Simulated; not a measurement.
## TiRu (Pm-3m): from the cell to its phonons

Aim: the phonons of TiRu (Pm-3m) at a cell relaxed beforehand at this level. After the zone centre comes a 4×4×4 q mesh on a 16×16×16 k mesh.

Program: an electronic-structure code. Level of theory: DFT PBEsol, scalar-relativistic, plane waves, PAW; PAW set soft_1. Results are calculated unless marked as measured.

## Step 1: The structure

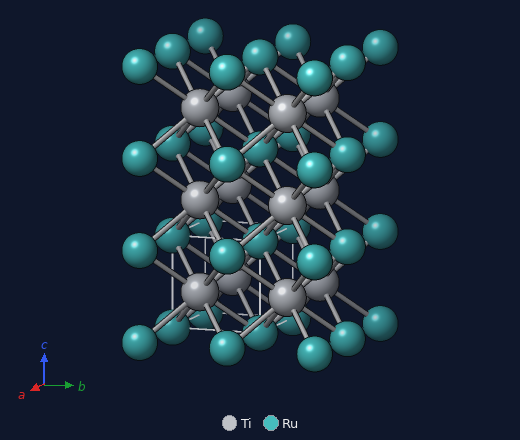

Start, viewed slightly off an axis; titanium light grey, ruthenium teal. 2×2×3 cells are drawn. Some periodic images of atoms are drawn too.

## Step 2: Linear response at the zone centre

The cell comes from relaxations at this level that are not shown. The zone centre comes first: it holds the modes that light can see, as far as symmetry allows. No field response is asked, since the mesh shows no gap.

input.yaml

```yaml
crystal:
  lattice:
    - [3.0459098785, 0.0, 0.0]
    - [0.0, 3.0459098785, 0.0]
    - [0.0, 0.0, 3.0459098785]
  atoms:
    - { symbol: Ti, position: [0.5, 0.5, 0.5] }
    - { symbol: Ru, position: [0.0, 0.0, 0.0] }
kpoints:
  mp_grid: { grid: [16, 16, 16] }
hamiltonian:
  xc: pbesol
  pseudopotentials: { kind: paw, paw: { folder: soft_1 }, xc_functional: pbe }
scf:
  occupations: { method: methfessel_paxton, width: 0.2 }
output:
  eigenvalues: true
phonons:
  method: dfpt
```

Started as:

```console
dft run input.yaml --threads 4 --pin off --max-ram 10240MiB --backend cpu --events-out ev --progress --plain --runs-dir out
```

Numbers of over 12 decimals in the logs are rounded to 6 here.

Log:

```text
Engine: dft, x86_64-unknown-linux-gnu
Pseudopotentials: kind: paw
Pseudopotential: Ti, paw, valence charge 12, recommended cutoff 420 eV (normal), soft_1/Ti.paw
Pseudopotential: Ru, paw, valence charge 16, recommended cutoff 420 eV (normal), soft_1/Ru.paw
Functional definition: PBEsol
  exchange = pbesol_x
  correlation = pbesol_c
Crystal: 2 atoms, lattice volume = 28.259 Å³
Basis set: ecut = 420 eV, 515 PW (Γ), exchange–correlation on 48×48×48 points (8 copies of the dense FFT grid, shifted against one another)
Bands: 18, of which v1, the nominal top of the filled ones, is band 14 counted from 1 (13 counted from 0)
Symmetry: 48 space group operations
k-points: 405 of 4096 (irreducible under 8 space group operations, time reversal used)
Non-local potential: Ti, projectors of the file, l = 0: 3, l = 1: 2, l = 2: 3, l = 3: 1
Non-local potential: Ru, projectors of the file, l = 0: 3, l = 1: 2, l = 2: 2, l = 3: 1
PAW form: soft (Blöchl's): semilocal exchange-correlation on the pseudo side does not see the compensation charge
PAW frozen core: Ti, regenerated for the run's functional, and the local potential with it (the file was generated under x = pbe(κ = 0.804, μ = 0.219515), c = pbe(β = 0.066725))
PAW frozen core: Ru, regenerated for the run's functional, and the local potential with it (the file was generated under x = pbe(κ = 0.804, μ = 0.219515), c = pbe(β = 0.066725))
PAW one-centre angular grid: Ti, 590 points (default); XC on 64 Gauss nodes
PAW one-centre angular grid: Ru, 590 points (default); XC on 64 Gauss nodes
Initial density: superposition of atomic densities (chi_scale 0.1, normalization cell, long waves kept (reshape's long-wave potential 0.00 eV rms))
Initial wavefunctions: pseudopotential atomic-orbital guess
Functional: x = pbesol(κ = 0.804, μ = 0.123457), c = pbesol(β = 0.046)
SCF iter   1: F=—  HF=-8296.466144 eV  |F-HF|=—  |Δ(HF+E_count)|=         —  Δρ=3.10e-1  dr2=4.52e1  ethr=3.10e-3  ⟨swp⟩=4.9  Hψ=62437  notcnv=0
automatic band count: the SCF goes on with 22 bands, as 18 were too few: they end inside the smearing window of the response
preconditioner: auto → none  [metal: Δε(μ)=0.013 eV  Ē_g=7.751 eV  σ=0.200 eV  W_gap=0.05  n_scr=6 (ndim 8)  ℏωp=24.2 eV  f_vac=0.000  D(μ)=1.22/eV (n_scr^D=6)  sad-step TF]
SCF iter   2: F=—  HF=-8294.453935 eV  |F-HF|=—  |Δ(HF+E_count)|=    2.01e0  S|Δr|=    0.00e0  Δρ=2.47e-1  dr2=2.93e1  ethr=3.10e-3  ⟨swp⟩=2.7  Hψ=18841  notcnv=0  defer=924
SCF iter   3: F=—  HF=-8292.038218 eV  |F-HF|=—  |Δ(HF+E_count)|=    2.42e0  S|Δr|=    0.00e0  Δρ=4.49e-2  dr2=1.04e0  ethr=3.10e-3  ⟨swp⟩=2.5  Hψ=15253  notcnv=0  defer=924
SCF iter   4: F=—  HF=-8291.964473 eV  |F-HF|=—  |Δ(HF+E_count)|=   7.37e-2  S|Δr|=    0.00e0  Δρ=1.13e-2  dr2=4.93e-2  ethr=3.10e-3  ⟨swp⟩=1.1  Hψ=12235  notcnv=0  defer=828
SCF iter   5: F=—  HF=-8291.958408 eV  |F-HF|=—  |Δ(HF+E_count)|=   6.06e-3  S|Δr|=    0.00e0  Δρ=1.96e-3  dr2=1.75e-3  ethr=1.76e-4  ⟨swp⟩=2.0  Hψ=9776  notcnv=0  defer=828
SCF iter   6: F=—  HF=-8291.958264 eV  |F-HF|=—  |Δ(HF+E_count)|=   1.44e-4  S|Δr|=    0.00e0  Δρ=2.40e-4  dr2=2.01e-5  ethr=6.26e-6  ⟨swp⟩=1.0  Hψ=8056  notcnv=0  defer=828
SCF iter   7: F=—  HF=-8291.958262 eV  |F-HF|=—  |Δ(HF+E_count)|=   2.04e-6  S|Δr|=    0.00e0  Δρ=5.09e-5  dr2=7.17e-7  ethr=7.19e-8  ⟨swp⟩=2.2  Hψ=10900  notcnv=0  defer=828
SCF iter   8: F=—  HF=-8291.958261 eV  |F-HF|=—  |Δ(HF+E_count)|=   7.09e-7  S|Δr|=    0.00e0  Δρ=1.09e-5  dr2=4.27e-8  ethr=2.56e-9  ⟨swp⟩=2.0  Hψ=12439  notcnv=0  defer=828
SCF iter   9: F=—  HF=-8291.958261 eV  |F-HF|=—  |Δ(HF+E_count)|=   4.84e-9  S|Δr|=    0.00e0  Δρ=9.27e-7  dr2=2.76e-10  ethr=1.52e-10  ⟨swp⟩=1.0  Hψ=8045  notcnv=0  defer=828
SCF iter  10: F=-8291.958261 eV  HF=-8291.958261 eV  |F-HF|=5.46e-12  |Δ(HF+E_count)|=  2.36e-11  S|Δr|=    0.00e0  Δρ=1.50e-7  dr2=8.26e-12  ethr=1.00e-12  ⟨swp⟩=9.2  Hψ=45960  notcnv=0
SCF 1 converged in 10 iterations: F = -8291.958261 eV  dr2 = 8.26e-12
  greatest PAW one-centre occupation: 1.000 electrons in one spin orbital (limit 2), on the Ru atom at site 1 (counted from 0), in its partial waves of l = 0
DFPT response loops at Γ: preconditioner auto → Kerker (q_TF=auto, 2.724 Å⁻¹) (partly filled bands, converged f_vac=0.000); β = 1.00, the filter's whole step (`scf.mixing.beta` (0.50) is not read by the response loops under this deck's `scf.mixing.preconditioner`; to damp them name `kerker` or `kerker_dos`, under which they read `scf.mixing.beta`, and type it under 1.00, their step now; both keys bind the ground state too); Broyden in place of MSR1
SCF converged after 10 iterations
Stability not checked: this state was not tested for a lower state beside it, because cold or Methfessel-Paxton smearing, or corrected tetrahedra, fill the levels in a way that the test cannot read (fill_not_monotonic; see scf.lower_state_search)
Free energy (F): -8291.958261 eV
Harris-Foulkes:  -8291.958261 eV  (|F-HF|=5.46e-12)
Internal energy: -8291.957361 eV  (E = F + TS)
E sigma→0 (E₀):  -8291.958036 eV
Entropy (-TS):   -0.000901 eV (-0.450 meV/atom)
Fermi energy:    19.489185 eV
--- Per-component energies (eV) ---
  E_band       = -203.619873
  E_kinetic    = 742.799873
  E_local      = -2114.954664  (includes V_loc(G=0)·N_el)
  E_nonlocal   = 476.745890
  E_hartree    = 756.949529
  E_xc         = -285.817182
  E_vxc        = -361.469727  (∫ρ·V_xc dr)
  E_paw        = -4457.482823  (= ΣΔE_a)
  E_vpaw       = -460.640886  (= ΣTr[D̂ρ^β])
  E_aug_tail   = 0.000573  (compensation charges beyond the density's cutoff)
  E_ewald      = -3410.591240
  E_core_change = 0.392681  (= ΣΔE_core)
  E_smearing   = -0.000901  (= −TS)
  E_closure    = -0.000000  (closes the sum)
  Σ components = -8291.958261   (vs F -8291.958261, Δ=0.00e0)
--- Band table (eV; the first three rows and the last of 405) ---
  k-point 0: bands = [... 10 lower, 14.3740, 17.9562, 17.9562, 17.9562, 21.0375, 21.0375, 22.8421, 22.8421, ... 4 higher]
  k-point 1: bands = [... 10 lower, 14.4367, 17.9428, 17.9428, 17.9837, 20.9597, 21.0655, 22.6868, 22.6868, ... 4 higher]
  k-point 2: bands = [... 10 lower, 14.6183, 17.9061, 17.9061, 18.0647, 20.7347, 21.1455, 22.2906, 22.2906, ... 4 higher]
  k-point 404: bands = [... 10 lower, 15.9616, 18.0058, 18.0058, 18.0058, 20.0768, 20.0768, 22.4862, 22.4862, ... 4 higher]
--- Phonons (Γ-DFPT): 2 representative perturbations + reference, on 405 of 4096 k-points (Σ response iterations 6) ---
  k mesh reduced under 8 symmetry operations, with k and −k counted as one. Each operation leaves every solved perturbation unchanged. A smaller set is not used because it would not reduce the number of displacements times k-points to solve
  ASR residual: 7.846e-5 → 0.000e0 eV/Å²; symmetrization residual: 1.912e-5 eV/Å²
  ASR residual per site (eV/Å²): 7.85e-5 3.72e-5
  Γ frequencies (cm⁻¹): 0.00 0.00 0.00 229.86 229.86 229.86
  non-analytic LO–TO correction: not included (Born effective charges unavailable; polar crystals: no LO–TO splitting at Γ)
```

Elapsed: 7.5 s, on 4 threads of AMD EPYC 9R45, shared host; peak memory 1 GiB; 27 s of CPU time.

This step gave:

- volume per atom: 14.13 Å³
- gap on the k-mesh: 0 eV
- sum-rule residual before enforcement: 7.85e-5 eV/Å²
- point group: m-3m
- highest optical mode at the zone centre (no LO-TO term): 229.9 cm⁻¹
- lowest optical zone-centre mode: 229.9 cm⁻¹

Patterns of degenerate modes are one choice out of their space. Modes at Γ, with each element's share of the kinetic energy:

```csv
mode,frequency (cm⁻¹),symmetry,Ti %,Ru %
1,0.0,acoustic,32,68
2,0.0,acoustic,32,68
3,0.0,acoustic,32,68
4,229.9,T1u,68,32
5,229.9,T1u,68,32
6,229.9,T1u,68,32
```

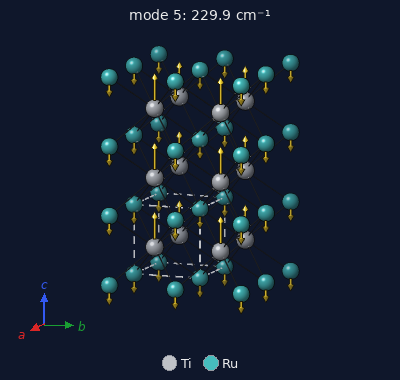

Displacement patterns of mode 5 at Γ; arrows are exaggerated. 2×2×3 cells are drawn. Some periodic images of atoms are drawn too.

Before it was imposed, the acoustic sum rule was missed by 7.8e-5 eV/Å². Small misses are needed for a sound result but don't prove that mesh and cutoff are converged. The lowest optical mode is real, 230 cm⁻¹.

## Step 3: The dispersion

Stability and thermal properties need the whole zone. Linear response on a 4×4×4 q mesh gives force constants as far as a supercell of that size would.

Changes to input.yaml since step 2:

```diff
@@ -19 +19,8 @@
   method: dfpt
+  qmesh: [4, 4, 4]
+  temperatures: { t_max: 1000, t_step: 50 }
+  qpath:
+    path:
+      - [[0.0, 0.0, 0.0], [0.0, 0.5, 0.0], [0.5, 0.5, 0.0], [0.0, 0.0, 0.0], [0.5, 0.5, 0.5], [0.0, 0.5, 0.0]]
+      - [[0.5, 0.5, 0.5], [0.5, 0.5, 0.0]]
+    npoints: 10
```

Log:

```text
[...]
Crystal: 2 atoms, lattice volume = 28.259 Å³
Basis set: ecut = 420 eV, 515 PW (Γ), exchange–correlation on 48×48×48 points (8 copies of the dense FFT grid, shifted against one another)
Bands: 18, of which v1, the nominal top of the filled ones, is band 14 counted from 1 (13 counted from 0)
Symmetry: 48 space group operations
k-points: 165 of 4096
[...]
SCF iter   1: F=—  HF=-8296.466187 eV  |F-HF|=—  |Δ(HF+E_count)|=         —  Δρ=3.10e-1  dr2=4.52e1  ethr=3.10e-3  ⟨swp⟩=4.9  Hψ=25437  notcnv=0
[...]
SCF iter  10: F=-8291.958261 eV  HF=-8291.958261 eV  |F-HF|=7.28e-12  |Δ(HF+E_count)|=  1.82e-11  S|Δr|=    0.00e0  Δρ=1.48e-7  dr2=8.04e-12  ethr=1.00e-12  ⟨swp⟩=9.2  Hψ=18714  notcnv=0
SCF 1 converged in 10 iterations: F = -8291.958261 eV  dr2 = 8.04e-12
[...]
iter 1 solved again at ethr=2.11e-9 eV; its pass at ethr=3.10e-3 eV (dr2=5.92e-7 eV) is discarded
[...]
SCF iter   4: F=-8291.958261 eV  HF=-8291.958261 eV  |F-HF|=7.28e-12  |Δ(HF+E_count)|=  1.82e-12  S|Δr|=    0.00e0  Δρ=1.41e-7  dr2=9.92e-12  ethr=1.00e-12  ⟨swp⟩=1.6  Hψ=3798  notcnv=0
SCF 2 converged in 4 iterations: F = -8291.958261 eV  dr2 = 9.92e-12
phonons: the bands overlap, so this run is a metal and interpolates without the dipole-dipole term. If the crystal is really an insulator or semiconductor, its LO-TO splitting is missing
NSCF: frozen V_eff on 165 k-points
[...]
DFPT response loops at q = (0, 0, 0) (fractional): preconditioner auto → Kerker (q_TF=auto, 2.724 Å⁻¹) (partly filled bands, converged f_vac=0.000); β = 1.00, the filter's whole step (`scf.mixing.beta` (0.50) is not read by the response loops under this deck's `scf.mixing.preconditioner`; to damp them name `kerker` or `kerker_dos`, under which they read `scf.mixing.beta`, and type it under 1.00, their step now; both keys bind the ground state too); Broyden in place of MSR1
[...]
SCF converged after 10 iterations
[...]
Free energy (F): -8291.958261 eV
[...]
Internal energy: -8291.957361 eV  (E = F + TS)
E sigma→0 (E₀):  -8291.958036 eV
Entropy (-TS):   -0.000901 eV (-0.450 meV/atom)
Fermi energy:    19.489185 eV
[...]
--- Band table (eV; the first three rows and the last of 165) ---
  k-point 0: bands = [... 10 lower, 14.3740, 17.9562, 17.9562, 17.9562, 21.0375, 21.0375, 22.8421, 22.8421, ... 4 higher]
  k-point 1: bands = [... 10 lower, 14.4367, 17.9428, 17.9428, 17.9837, 20.9597, 21.0655, 22.6868, 22.6868, ... 4 higher]
  k-point 2: bands = [... 10 lower, 14.6183, 17.9061, 17.9061, 18.0647, 20.7347, 21.1455, 22.2906, 22.2906, ... 4 higher]
  k-point 164: bands = [... 10 lower, 15.9616, 18.0058, 18.0058, 18.0058, 20.0768, 20.0768, 22.4862, 22.4862, ... 4 higher]
--- Phonons (Γ-DFPT): 2 representative perturbations + reference (Σ response iterations 6) ---
  ASR residual: 7.423e-5 → 0.000e0 eV/Å²; symmetrization residual: 7.097e-6 eV/Å²
  ASR residual per site (eV/Å²): 7.42e-5 6.47e-5
  Γ frequencies (cm⁻¹): 0.00 0.00 0.00 229.86 229.86 229.86
--- Phonons (arbitrary-q DFPT): 10 irreducible q on the 4×4×4 mesh ---
  q = [0.0000, 0.0000, 0.0000] (star 1, of the zone-centre solve; hermiticity 2.25e-6, symmetrization 1.32e-12): -0.00 -0.00 0.00 229.86 229.86 229.86
  q = [0.0000, 0.0000, 0.2500] (star 6, 4 solved perturbations in 4032 linear systems a pass and spin channel, the states on 1296 of 4096 k-point pairs; hermiticity 8.81e-7, symmetrization 3.40e-13): 89.05 89.05 165.24 219.59 219.59 310.63
[...]
q = [0.0000, 0.2500, -0.5000] (star 12, 6 solved perturbations on 1296 of 4096 k-point pairs; hermiticity 5.50e-7, symmetrization 1.52e-14): 168.53 184.75 191.95 196.67 253.12 332.68
[...]
sum rule: each row above includes the acoustic sum rule's correction from the zone centre's row sums; it moved no ω² by more than (0.65 cm⁻¹)²
  mesh force constants: q→R imaginary residual 1.10e-18; ASR residual 7.423e-5 → 0.000e0 eV/Å²; symmetrization residual 8.882e-15 eV/Å²
  interpolated dispersion: 62 rows × 6 modes
  density of states and harmonic sums: on the 20×20×20 q-mesh, interpolated from the force constants of a 4×4×4 supercell (no non-analytic term)
  largest difference from the sums on the solved wave vectors: F 1.08e-2 eV, S 1.48e-5 and C_V 4.01e-6 eV/K
  zero-point energy: 0.080999 eV/cell   skipped modes (ω ≤ 0): 3   left out of the sums: 6.25e-5 of the cell's modes: C_V's classical limit lies that fraction below 3 k_B per atom; for a crystal, a wire or a layer, F and S can be off by more, and a phonons.interpolated_qmesh denser along its periods is the remedy for the sampling
```

The job ended after 3.3 min (4 threads; peak memory 3.4 GiB).

This step gave:

```yaml
sum_rule_residual_before_enforcement: 7.42e-5 eV/Å²
lowest_frequency_on_the_path: 0 cm⁻¹
highest_frequency_on_the_path_or_at_a_solved_wavevector: 379.9 cm⁻¹
mean_frequency: 217.8 cm⁻¹
debye_temperature_second_moment: 419 K
logarithmic_mean_frequency: 208.7 cm⁻¹
lowest_mode_on_the_q_mesh_acoustic_modes_at_gamma_apart: 89.05 cm⁻¹
zero_point_energy_per_atom: 40.5 meV
heat_capacity_at_300_k: 22.68 J/(mol atoms K)
vibrational_entropy_at_300_k: 26.10 J/(mol atoms K)
```

Frequencies (cm⁻¹) solved at each irreducible wavevector; negative means imaginary. Frequencies by wavevector, by row:

```csv
q in reciprocal lattice units,star,mode 1,mode 2,mode 3,mode 4,mode 5,mode 6
0 0 0,1,0,0,0,229.9,229.9,229.9
0 0 0.25,6,89,89,165.2,219.6,219.6,310.6
0 0 -0.5,3,168.1,168.1,171.2,171.2,222.3,379.9
0 0.25 0.25,12,121.9,140.2,195.7,208.9,264.8,292.6
0 0.25 -0.5,12,168.5,184.8,191.9,196.7,253.1,332.7
0 -0.5 -0.5,3,169.3,192.4,204.4,204.4,294.3,294.3
0.25 0.25 0.25,8,165.6,165.6,203.7,260.1,260.1,279.1
0.25 0.25 -0.5,12,194.4,200.2,202.5,234.8,255.7,307.5
0.25 -0.5 -0.5,6,206.5,213.5,213.5,244.8,291.8,291.8
-0.5 -0.5 -0.5,1,228.7,228.7,228.7,277.6,277.6,277.6
```

Interpolated from a 4×4×4 q mesh. Phonon branches along the path, in cm⁻¹:

```csv
point,branch 1,branch 2,branch 3,branch 4,branch 5,branch 6
Γ,0,0,0,230,230,230
X,168,168,171,171,222,380
M,169,192,204,204,294,294
Γ,0,0,0,230,230,230
R,229,229,229,278,278,278
X,168,168,171,171,222,380
jump to R,229,229,229,278,278,278
M,169,192,204,204,294,294
```

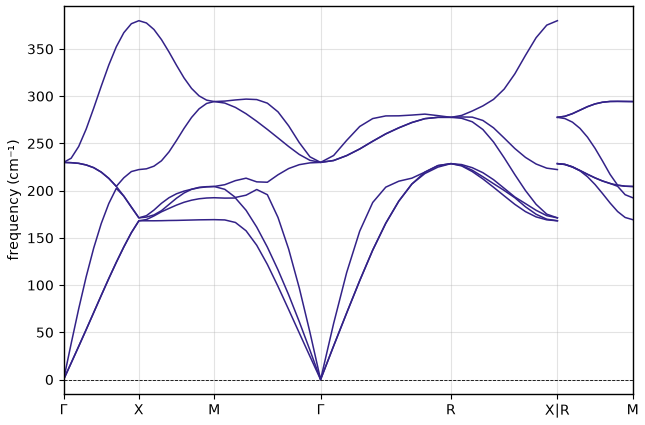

Phonon branches along the path.

Tetrahedra on a 20×20×20 mesh, mean over bins of 5 cm-1. Interpolated from a 4×4×4 q mesh. The phonon density of states by wavenumber; read off at these points:

```csv
wavenumber (cm⁻¹),phonon density of states (1/cm⁻¹/cell)
25.0,2.6e-4
50.0,0.00121
75.0,0.00278
100.0,0.00519
125.0,0.00898
150.0,0.0159
175.0,0.0292
200.0,0.0672
207.5,0.0724
225.0,0.0332
250.0,0.0205
275.0,0.0216
292.5,0.0303
300.0,0.0244
325.0,0.00777
350.0,0.00391
375.0,9.6e-4
```

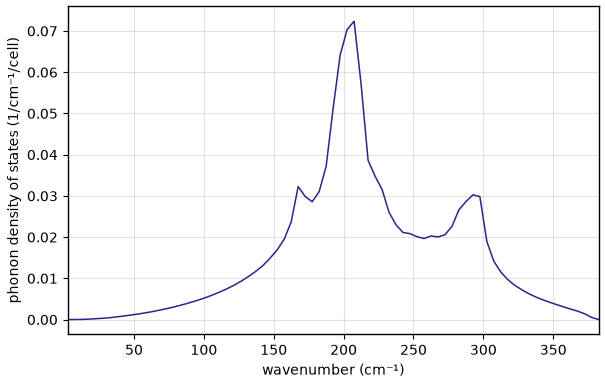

Phonon density of states against wavenumber.

[end of part 1 of 2]

[Logs are printed without paths, hosts, clocks, repeated set-up lines and the standing remarks that a program may print on its own settings, such as how far it seeks lower states.]

[Hosts, paths, dates, database ids (printed as entryN), source tags and the programs' standing remarks are cut or masked in the printed files.]
